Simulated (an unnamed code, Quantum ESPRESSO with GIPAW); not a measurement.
**Solid-state NMR of CaZrF6 by GIPAW**

What would the 19F NMR spectrum of CaZrF6 look like, and which site gives which line?

Main program and level: Quantum ESPRESSO with GIPAW 8.0dev (patched build); DFT, PBEsol, plane-wave PAW (pslibrary 1.0.0 recipes), scalar-relativistic, GIPAW; a patched development version of the program.

## (1) Set-up

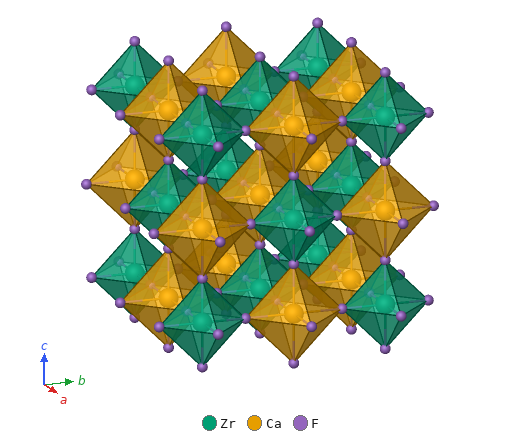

The cell as given, slightly off an axis (zirconium teal, calcium orange, fluorine purple). This picture shows the conventional cell, with its axes. Some periodic images of atoms are drawn too.

The cell is a computed entry of the Materials Project; it need not be the form that is stable at ambient conditions.

A relaxation of the atoms beforehand (Quantum ESPRESSO with GIPAW) moved none by more than 0.003 Å.

## (2) Ground state

GIPAW is a response on top of the ground state, so the wavefunctions come first. Their errors pass straight into the induced current, hence the tight threshold. No empty states are asked for: the response is solved without them. The mesh has a spacing of 0.43 Å⁻¹ at most. The PAW files were made with ld1.x from the pslibrary 1.0.0 recipes, with GIPAW reconstruction switched on (the recipe of F slightly mended, as the packaged one fails to give a sound file).

The input, scf.in:

```
&control
  calculation = 'scf'
  prefix = 'x'
  outdir = './tmp/'
  pseudo_dir = './'
/
&system
  ibrav = 0
  nat = 8
  ntyp = 3
  ecutwfc = 55
  ecutrho = 330
  nbnd = 32
/
&electrons
  conv_thr = 1.0d-10
  mixing_beta = 0.7
  electron_maxstep = 100
/
ATOMIC_SPECIES
  Zr 91.224 Zr.pbesol-spn-kjpaw_psl.1.0.0-gipaw.UPF
  Ca 40.078 Ca.pbesol-spn-kjpaw_psl.1.0.0-gipaw.UPF
  F 18.998 F.pbesol-n-kjpaw_psl.1.0.0-gipaw.UPF
CELL_PARAMETERS angstrom
  0.00000000 4.26834950 4.26834950
  4.26834950 0.00000000 4.26834950
  4.26834950 4.26834950 0.00000000
ATOMIC_POSITIONS crystal
  Zr 0.00000000 0.00000000 -0.00000000
  Ca 0.50000000 0.50000000 0.50000000
  F 0.76408196 0.76408196 0.23591804
  F 0.23591804 0.23591804 0.76408196
  F 0.76408196 0.23591804 0.76408196
  F 0.23591804 0.76408196 0.23591804
  F 0.23591804 0.76408196 0.76408196
  F 0.76408196 0.23591804 0.23591804
K_POINTS automatic
  3 3 3 0 0 0
```

Command:

```bash
$ mpirun -np 4 pw.x -nk 4 -in scf.in > scf.out
```

The program printed:

```text
using ibrav=0 with symmetry is DISCOURAGED, use correct ibrav instead

     bravais-lattice index     =            0
     lattice parameter (alat)  =      11.4071  a.u.
     unit-cell volume          =    1049.5582 (a.u.)^3
     number of atoms/cell      =            8
     number of atomic types    =            3
     number of electrons       =        64.00
     number of Kohn-Sham states=           32
     kinetic-energy cutoff     =      55.0000  Ry
     charge density cutoff     =     330.0000  Ry
     scf convergence threshold =      1.0E-10
     mixing beta               =       0.7000
     number of iterations used =            8  plain     mixing
     Exchange-correlation= SLA-PW-PSX-PSC
                           (   1   4  10   8   0   0   0)
[...]
Zr               12.00    91.22400     Zr( 1.00)
     Ca               10.00    40.07800     Ca( 1.00)
     F                 7.00    18.99800     F ( 1.00)

     48 Sym. Ops., with inversion, found
[...]
number of k points=     4
[...]
Dense  grid:   106019 G-vectors     FFT dimensions: (  72,  72,  72)

     Smooth grid:    57655 G-vectors     FFT dimensions: (  54,  54,  54)

     Check: negative core charge=   -0.000003

     Initial potential from superposition of free atoms

     starting charge      63.9934, renormalised to      64.0000
     Starting wfcs are   45 randomized atomic wfcs

     Self-consistent Calculation

     iteration #  1     ecut=    55.00 Ry     beta= 0.70
     Davidson diagonalization with overlap
     ethr =  1.00E-02,  avg # of iterations =  1.8

     total energy              =    -788.01232500 Ry
     estimated scf accuracy    <       1.39026500 Ry

     iteration #  2     ecut=    55.00 Ry     beta= 0.70
     Davidson diagonalization with overlap
     ethr =  2.17E-03,  avg # of iterations =  6.0

     total energy              =    -788.21558272 Ry
     estimated scf accuracy    <       2.72644435 Ry

     iteration #  3     ecut=    55.00 Ry     beta= 0.70
     Davidson diagonalization with overlap
     ethr =  2.17E-03,  avg # of iterations =  4.0

     total energy              =    -788.77519799 Ry
     estimated scf accuracy    <       0.04196791 Ry

[...]
total energy              =    -788.79362262 Ry
[...]
iteration # 13     ecut=    55.00 Ry     beta= 0.70
     Davidson diagonalization with overlap
     ethr =  4.81E-12,  avg # of iterations =  5.5

     total energy              =    -788.79362262 Ry
     estimated scf accuracy    <          4.9E-10 Ry

     iteration # 14     ecut=    55.00 Ry     beta= 0.70
     Davidson diagonalization with overlap
     ethr =  7.60E-13,  avg # of iterations =  4.5

     End of self-consistent calculation
     [one-electron energies left out]

!    total energy              =    -788.79362262 Ry
     total all-electron energy =     -9749.112228 Ry
     estimated scf accuracy    <          1.2E-11 Ry

     The total energy is the sum of the following terms:
     one-electron contribution =    -326.23749470 Ry
     hartree contribution      =     190.41832990 Ry
     xc contribution           =     -86.66604731 Ry
     ewald contribution        =    -237.58768708 Ry
     one-center paw contrib.   =    -328.72072343 Ry

     convergence has been achieved in  14 iterations
[...]
JOB DONE.
```

It took 28 s on 4 MPI ranks of Arm Neoverse V1, shared host; peak memory 0.84 GiB.

It converged in 14 cycles to an estimated accuracy of 1e-11 Ry, on 4 irreducible k-points.

## (3) Magnetic response

A uniform field breaks periodicity, so gipaw.x applies it as a wave of small q and takes the limit. It solves for the first-order states, builds the induced current and gets the field at each nucleus by Biot–Savart; the PAW spheres add what the smooth waves miss near the nuclei. pawproj makes the reconstruction use the PAW data sets' own projectors.

The input, nmr.in:

```
&inputgipaw
  job = 'nmr'
  prefix = 'x'
  tmp_dir = './tmp/'
  restart_mode = 'from_scratch'
  verbosity = 'low'
  q_gipaw = 0.01
  spline_ps = .true.
  conv_threshold = 1.0d-11
  use_nmr_macroscopic_shape = .false.
  pawproj(1) = .true.
  pawproj(2) = .true.
  pawproj(3) = .true.
/
```

Command:

```bash
$ mpirun -np 4 gipaw.x -in nmr.in > nmr.out
```

The program printed:

```text
[banner, memory and clock lines left out]
[a note of our patched build left out]

     Parallelizing q-star over 1 images

     IMPORTANT: XC functional enforced from input :
     Exchange-correlation= PBESOL
                           (   1   4  10   8   0   0   0)
     Any further DFT definition will be discarded
     Please, verify this is what you really want

     Check: negative core charge=   -0.000003
[...]
projs nearly linearly dependent: l=0  n1,n2= 1, 2  s=  0.99376748
[...]
projs nearly linearly dependent: l=0  n1,n2= 1, 2  s=  0.99168239
[...]
alpha_pv=     91.5846 eV

     spline_ps is .false., expect some extrapolation errors

     q-space interpolation up to    66.00 Rydberg

     GIPAW job: nmr
     NMR macroscopic correction: no
[...]
Computing the magnetic susceptibility     isolve=0    ethr=  0.1000E-10
     Starting from scratch
     k-point #    1 of     4      pool #  1    cpu time:       1.6
[...]
End of magnetic susceptibility calculation

     f-sum rule (1st term):
           -58.2248         -0.0000         -0.0000
            -0.0000        -58.2248          0.0000
            -0.0000          0.0000        -58.2248

     f-sum rule (2nd term):
            -2.4789          0.0000         -0.0000
             0.0000         -2.4789          0.0000
            -0.0000          0.0000         -2.4789

     f-sum rule (should be   -60.6874):
           -60.7037         -0.0000         -0.0000
            -0.0000        -60.7037          0.0000
            -0.0000          0.0000        -60.7037

[... susceptibilities left out ...]
     Contributions to the NMR chemical shifts: -------------------------------

     Macroscopic shape contribution in ppm:                    0.00
             0.0000          0.0000          0.0000
             0.0000          0.0000          0.0000
             0.0000          0.0000          0.0000

     Core contribution in ppm:

     Atom  1  Zr  pos: (  0.000000  0.000000  0.000000)  core sigma:        3666.73
     Atom  2  Ca  pos: (  0.707107  0.707107  0.707107)  core sigma:        1264.01
     Atom  3  F   pos: (  0.707107  0.707107  1.080575)  core sigma:         305.83
     Atom  4  F   pos: (  0.707107  0.707107  0.333638)  core sigma:         305.83
     Atom  5  F   pos: (  0.707107  1.080575  0.707107)  core sigma:         305.83
     Atom  6  F   pos: (  0.707107  0.333638  0.707107)  core sigma:         305.83
     Atom  7  F   pos: (  1.080575  0.707107  0.707107)  core sigma:         305.83
     Atom  8  F   pos: (  0.333638  0.707107  0.707107)  core sigma:         305.83

     Bare contribution in ppm:

     Atom  1  Zr  pos: (  0.000000  0.000000  0.000000)  bare sigma:          -2.20
[...]
Atom  2  Ca  pos: (  0.707107  0.707107  0.707107)  bare sigma:         115.45
[...]
Atom  3  F   pos: (  0.707107  0.707107  1.080575)  bare sigma:          59.09
[...]
Atom  4  F   pos: (  0.707107  0.707107  0.333638)  bare sigma:          59.09
[...]
Atom  5  F   pos: (  0.707107  1.080575  0.707107)  bare sigma:          59.09
[...]
Atom  6  F   pos: (  0.707107  0.333638  0.707107)  bare sigma:          59.09
[...]
Atom  7  F   pos: (  1.080575  0.707107  0.707107)  bare sigma:          59.09
[...]
Atom  8  F   pos: (  0.333638  0.707107  0.707107)  bare sigma:          59.09
[...]
Diamagnetic contribution in ppm:

     Atom  1  Zr  pos: (  0.000000  0.000000  0.000000)  dia sigma:         -27.61
[...]
Atom  2  Ca  pos: (  0.707107  0.707107  0.707107)  dia sigma:          -3.48
[...]
Atom  3  F   pos: (  0.707107  0.707107  1.080575)  dia sigma:          43.20
[...]
Atom  4  F   pos: (  0.707107  0.707107  0.333638)  dia sigma:          43.20
[...]
Atom  5  F   pos: (  0.707107  1.080575  0.707107)  dia sigma:          43.20
[...]
Atom  6  F   pos: (  0.707107  0.333638  0.707107)  dia sigma:          43.20
[...]
Atom  7  F   pos: (  1.080575  0.707107  0.707107)  dia sigma:          43.20
[...]
Atom  8  F   pos: (  0.333638  0.707107  0.707107)  dia sigma:          43.20
[...]
Paramagnetic contribution in ppm:

     Atom  1  Zr  pos: (  0.000000  0.000000  0.000000)  para sigma:       -2687.52
[...]
Atom  2  Ca  pos: (  0.707107  0.707107  0.707107)  para sigma:        -479.65
[...]
Atom  3  F   pos: (  0.707107  0.707107  1.080575)  para sigma:          17.56
[...]
Atom  4  F   pos: (  0.707107  0.707107  0.333638)  para sigma:          17.56
[...]
Atom  5  F   pos: (  0.707107  1.080575  0.707107)  para sigma:          17.56
[...]
Atom  6  F   pos: (  0.707107  0.333638  0.707107)  para sigma:          17.56
[...]
Atom  7  F   pos: (  1.080575  0.707107  0.707107)  para sigma:          17.56
[...]
Atom  8  F   pos: (  0.333638  0.707107  0.707107)  para sigma:          17.56
[...]
Paramagnetic US occ-occ contribution in ppm:

     Atom  1  Zr  pos: (  0.000000  0.000000  0.000000)  para_oo sigma:         -24.52
[...]
Atom  2  Ca  pos: (  0.707107  0.707107  0.707107)  para_oo sigma:          -4.09
[...]
Atom  3  F   pos: (  0.707107  0.707107  1.080575)  para_oo sigma:           1.37
[...]
Atom  4  F   pos: (  0.707107  0.707107  0.333638)  para_oo sigma:           1.37
[...]
Atom  5  F   pos: (  0.707107  1.080575  0.707107)  para_oo sigma:           1.37
[...]
Atom  6  F   pos: (  0.707107  0.333638  0.707107)  para_oo sigma:           1.37
[...]
Atom  7  F   pos: (  1.080575  0.707107  0.707107)  para_oo sigma:           1.37
[...]
Atom  8  F   pos: (  0.333638  0.707107  0.707107)  para_oo sigma:           1.37
[...]
Paramagnetic US L_R Q_R contribution in ppm:

     Atom  1  Zr  pos: (  0.000000  0.000000  0.000000)  para_lq sigma:         961.58
[...]
Atom  2  Ca  pos: (  0.707107  0.707107  0.707107)  para_lq sigma:         264.58
[...]
Atom  3  F   pos: (  0.707107  0.707107  1.080575)  para_lq sigma:        -308.88
[...]
Atom  4  F   pos: (  0.707107  0.707107  0.333638)  para_lq sigma:        -308.88
[...]
Atom  5  F   pos: (  0.707107  1.080575  0.707107)  para_lq sigma:        -308.88
[...]
Atom  6  F   pos: (  0.707107  0.333638  0.707107)  para_lq sigma:        -308.88
[...]
Atom  7  F   pos: (  1.080575  0.707107  0.707107)  para_lq sigma:        -308.88
[...]
Atom  8  F   pos: (  0.333638  0.707107  0.707107)  para_lq sigma:        -308.88
[...]
Total NMR chemical shifts in ppm: ---------------------------------------
     (adopting the Simpson convention for anisotropy and asymmetry)-----------

     Atom  1  Zr  pos: (  0.000000  0.000000  0.000000)  Total sigma:        1886.46
          1886.4583         -0.0000         -0.0000
            -0.0000       1886.4583          0.0000
            -0.0000          0.0000       1886.4583

     Zr      1    anisotropy:      0.00    eta:    0.0000
[...]
Atom  2  Ca  pos: (  0.707107  0.707107  0.707107)  Total sigma:        1156.83
          1156.8309          0.0000          0.0000
             0.0000       1156.8309          0.0000
             0.0000          0.0000       1156.8309

     Ca      2    anisotropy:      0.00    eta:    0.0000
[...]
Atom  3  F   pos: (  0.707107  0.707107  1.080575)  Total sigma:         118.17
           -15.6732          0.0000          0.0000
             0.0000        -15.6732         -0.0000
            -0.0000         -0.0000        385.8416

     F       3    anisotropy:    401.51    eta:    0.0000
[...]
Atom  4  F   pos: (  0.707107  0.707107  0.333638)  Total sigma:         118.17
[... its tensor is left out ...]
     Atom  5  F   pos: (  0.707107  1.080575  0.707107)  Total sigma:         118.17
[... its tensor is left out ...]
     Atom  6  F   pos: (  0.707107  0.333638  0.707107)  Total sigma:         118.17
[... its tensor is left out ...]
     Atom  7  F   pos: (  1.080575  0.707107  0.707107)  Total sigma:         118.17
[... its tensor is left out ...]
     Atom  8  F   pos: (  0.333638  0.707107  0.707107)  Total sigma:         118.17
[... its tensor is left out ...]
```

Run time: 3.3 min. Hardware: 4 MPI ranks; peak memory 0.53 GiB.

The f-sum rule is met to 0.016 of 60.7 (0.03 %). Converged shieldings require that this miss be small, but a small miss does not prove them.

From the symmetric part of each tensor, with principal values σ11 ≤ σ22 ≤ σ33: σ_iso is their mean, the span is σ33 − σ11 and the skew 3(σ_iso − σ22)/span. (gipaw.x prints an anisotropy in another convention.)

```tsv
site	atom no.	atoms in cell	σ_iso (ppm)	span (ppm)	skew
Zr	1	1	1886	0	-
Ca	2	1	1157	0	-
F	3	6	118.2	401.5	1.00
```

The macroscopic shape term is switched off. For a spherical sample the valence susceptibility of this run would add about 4 ppm to every site, a rough estimate, since the susceptibility converges slowly and lacks part of the PAW terms. Differences within the crystal don't depend on it, but shieldings of different compounds can't be compared to better than a few ppm without it.

Zr and Ca sit on cubic site symmetry, where the tensor must be isotropic. An axis of order three or more runs through F, so two principal values coincide and the skew is ±1. In this run the largest span is that of F (site symmetry 4mm), with principal values -15.7, -15.7 and 385.8 ppm.

The quadrupolar nuclei (43Ca and 91Zr) sit on sites where the field gradient vanishes by symmetry, so they have no quadrupolar coupling.

## (4) Sites, surroundings and shifts

A shielding is counted from the bare nucleus and a shift from a reference compound, with the opposite sign. A fitted line does better than one reference, as its slope takes up part of the functional's error.

To turn shieldings into shifts, lines fitted to measured solids are used. 19F bound to cations with low empty d or f shells (Ca, Sc, Ti, La and kin; for O also their heavier kin), which semilocal functionals deshield too much: δ = (44.2 − σ) / 1.409, zero at CFCl3, fitted to 5 measured values, from CaF2, LaF3 and ScF3, with a scatter of 5.3 ppm r.m.s., on σ without the shape term; 43Ca: δ = (1116 − σ) / 1.218, zero at aqueous Ca2+, fitted to 5 measured values, from CaCl2, CaCrO4, Ca(OH)2, CaSO4·2H2O and CaO, with a scatter of 6.0 ppm r.m.s., with σ taken with the shape term of a sphere (4.5 ppm here). Kinds of site that fitted badly were split off after the misses were seen, so the scatter is that of the points kept.

Covalently bonded atoms count as neighbours within 1.18 times the sum of their radii. Otherwise a cation's neighbours lie within 1.2 times its shortest bond (1.3 for large cations, each anion's radius taken off where they differ), and an anion's are the cations that count it.

```tsv
site	atom no.	atoms in cell	surroundings	bonds (Å)	δ_iso (ppm)
Zr	1	1	ZrF6	2.014	-
Ca	2	1	CaF6	2.254	-37
F	3	6	bound to ZrCa	2.01 to 2.25	-52.5
```

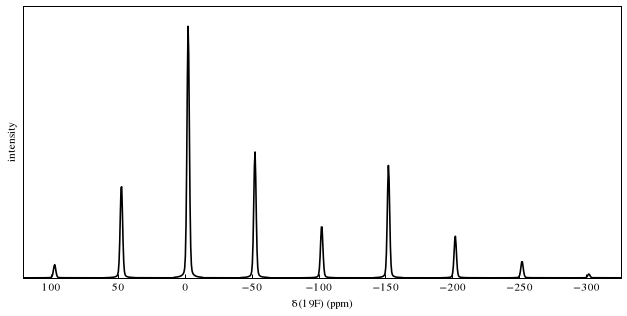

Simulated spectrum: 19F MAS at 40 kHz, 20 T (801.6 MHz), lines broadened by 2 ppm; rigid lattice, with dipolar and J couplings left out. Lines over 1.5 % of the strongest (ppm: area): 97.2: 0.05, 47.3: 0.38, -2.6: 1.00, -52.5: 0.50, -102.4: 0.21, -152.3: 0.44, -202.2: 0.17, -252.1: 0.07. Spinning sidebands lie 49.9 ppm apart.

Simulated spectrum, 43Ca static powder, 7.05 T (20.2 MHz), lines broadened by 3 ppm; rigid lattice, with dipolar and J couplings and satellite transitions left out: a single narrow line at -37 ppm.

## (5) A bad input

For contrast, the same job on a spoilt input.

nmr.in, as its differences from that of step 3:

```diff
@@ -8,3 +8,3 @@
   spline_ps = .true.
-  conv_threshold = 1.0d-11
+  conv_threshold = 0.01
   use_nmr_macroscopic_shape = .false.
```

The program printed:

```text
[banner, memory and clock lines left out]
[a note of our patched build left out]

     Parallelizing q-star over 1 images

     IMPORTANT: XC functional enforced from input :
     Exchange-correlation= PBESOL
                           (   1   4  10   8   0   0   0)
     Any further DFT definition will be discarded
     Please, verify this is what you really want

     Check: negative core charge=   -0.000003
[...]
projs nearly linearly dependent: l=0  n1,n2= 1, 2  s=  0.99376748
[...]
projs nearly linearly dependent: l=0  n1,n2= 1, 2  s=  0.99168239
[...]
alpha_pv=     91.5846 eV

     spline_ps is .false., expect some extrapolation errors

     q-space interpolation up to    66.00 Rydberg

     GIPAW job: nmr
     NMR macroscopic correction: no
[...]
Computing the magnetic susceptibility     isolve=0    ethr=  0.1000E-01
     Starting from scratch
     k-point #    1 of     4      pool #  1    cpu time:       1.6
[...]
End of magnetic susceptibility calculation

[...]
Total NMR chemical shifts in ppm: ---------------------------------------
     (adopting the Simpson convention for anisotropy and asymmetry)-----------

     Atom  1  Zr  pos: (  0.000000  0.000000  0.000000)  Total sigma:          -6.93
[...]
Zr      1    anisotropy:      0.00    eta:    0.0000
[...]
Atom  2  Ca  pos: (  0.707107  0.707107  0.707107)  Total sigma:       -1151.57
[...]
Ca      2    anisotropy:      0.00    eta:    0.0000
[...]
Atom  3  F   pos: (  0.707107  0.707107  1.080575)  Total sigma:         431.80
[...]
F       3    anisotropy:    240.27    eta:    0.0000
[...]
Atom  4  F   pos: (  0.707107  0.707107  0.333638)  Total sigma:         431.80
[...]
Atom  5  F   pos: (  0.707107  1.080575  0.707107)  Total sigma:         431.80
[...]
Atom  6  F   pos: (  0.707107  0.333638  0.707107)  Total sigma:         431.80
[...]
Atom  7  F   pos: (  1.080575  0.707107  0.707107)  Total sigma:         431.80
[...]
Atom  8  F   pos: (  0.333638  0.707107  0.707107)  Total sigma:         431.80
[...]
```

Wall time 75 s (4 MPI ranks); peak memory 0.53 GiB; 5 min of CPU time.

The run ends without an error, but the fault (a loose response threshold) moves σ_iso of Ca by -2308.4 ppm (both without the shape term); the f-sum rule is missed by 0.90 electrons. Its numbers are not to be used. The first-order states are not solved.

## (6) What came out

```json
{
  "19F shift": "-52.5 ppm",
  "43Ca shift": "-37 ppm",
  "91Zr shielding without shape term": "1886 ppm"
}
```

19F has one site (bound to ZrCa), with isotropic shift -52.5 ppm. 43Ca has one site (CaF6), with isotropic shift -37 ppm. No sound run at another cutoff or mesh is at hand, so convergence rests on the f-sum rule and on experience with these files. Semilocal functionals place the empty 3d states of Ca too low, which is known to deshield neighbouring F too much. The scalar-relativistic files are used with non-relativistic response operators, which weighs most on the heavy atoms' own shieldings. This build of gipaw.x prints that it is not audited and that its numbers are no references by themselves. It also reports spline_ps as false although the input sets it; why was not traced. The field gradients use PAW files made for PBE.

[Banner, clock, file and message-heading lines were taken out of the pw.x and gipaw.x logs.]

[Logs are printed without paths, hosts, clocks, repeated set-up lines and the standing remarks that a program may print on its own settings, such as how far it seeks lower states.]

[Hosts, paths, dates, database ids (printed as entryN), source tags and the programs' standing remarks are cut or masked in the printed files.]

[Where no reference line passes its bar on scatter, no shift is given, so a measured shift of this compound may stand uncompared.]
